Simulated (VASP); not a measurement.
# How the atoms sit in LiHg

LiHg in the cubic space group Pm3̄m, a = 3.200 Å. This is the relaxed structure, by LDA in VASP.

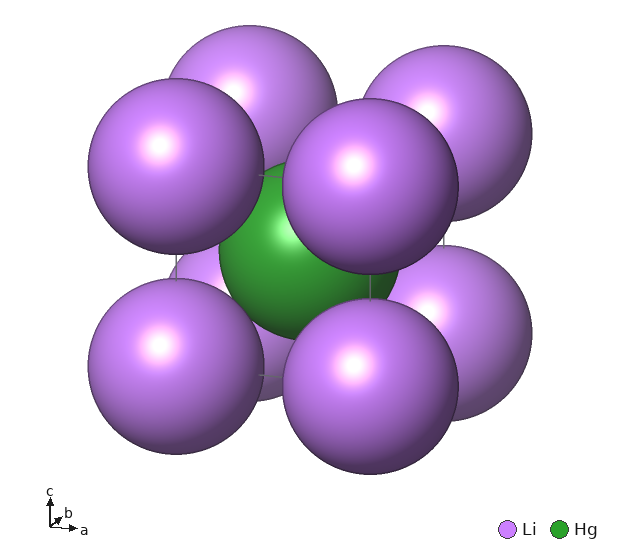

Balls are drawn so that nearest neighbours touch.

Around each Li lie eight Hg, at the corners of a regular cube, 2.77 Å away. Around each Hg lie eight Li, at the corners of a regular cube, 2.77 Å away.

With 1 formula unit in a cell of 32.8 Å³ the density is 10.51 g/cm³.

Cost of the run (VASP, cell relaxation, LDA, LiHg, 2 atoms, k-mesh 14×14×14, cutoff 650 eV): 36 s of wall time on 4 MPI ranks of Intel Xeon Platinum 8259CL at 2.50GHz (Skylake/Cascade Lake), shared host.
